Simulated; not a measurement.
# Zone-centre vibrations of SrCl₂

SrCl₂ in the cubic space group Fm3̄m; a = 6.800 Å. Zone-centre modes computed with LDA by linear response (a plane-wave cutoff of 420 eV and 6 × 6 × 6 k-points), at the computed lattice constants. Each line is drawn with a width of 10 cm⁻¹, chosen for the plot; the lines are those of transverse modes, and the longitudinal ones of polar modes lie higher.

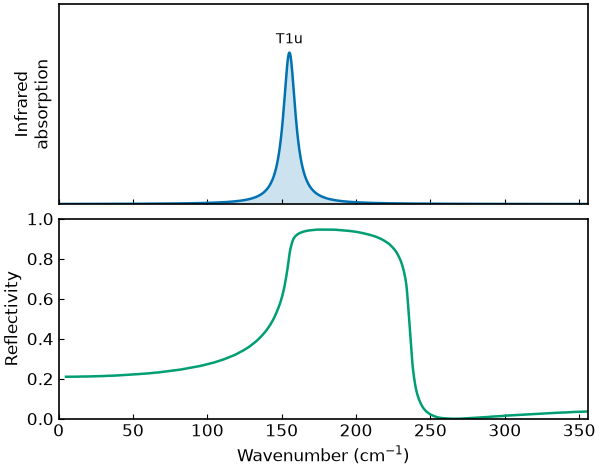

Of the 9 modes at the zone centre three are acoustic. The other 6 lie at two frequencies. Only the T1u mode at 155.2 cm⁻¹ shows in the infrared spectrum. The vibrations raise the dielectric constant from 3.13 (electrons alone) to 7.23. By the Lyddane–Sachs–Teller relation the longitudinal partner of the single infrared mode then lies at 236 cm⁻¹. More than 80 % of the light is reflected from about 155 to 230 cm⁻¹: the reststrahlen band. The reflectivity treats each mode as an oscillator whose damping is assumed to be 2 % of its frequency.

```
frequency (cm⁻¹)  modes  symmetry  infrared (strongest = 100)
           155.2      3       T1u                         100
           191.4      3       T2g                           0
```

Run time: 27 s on 2 threads of Arm Neoverse N1, shared host (DFPT phonons, LDA, SrCl2, 3 atoms, k-mesh 6×6×6, cutoff 420 eV).
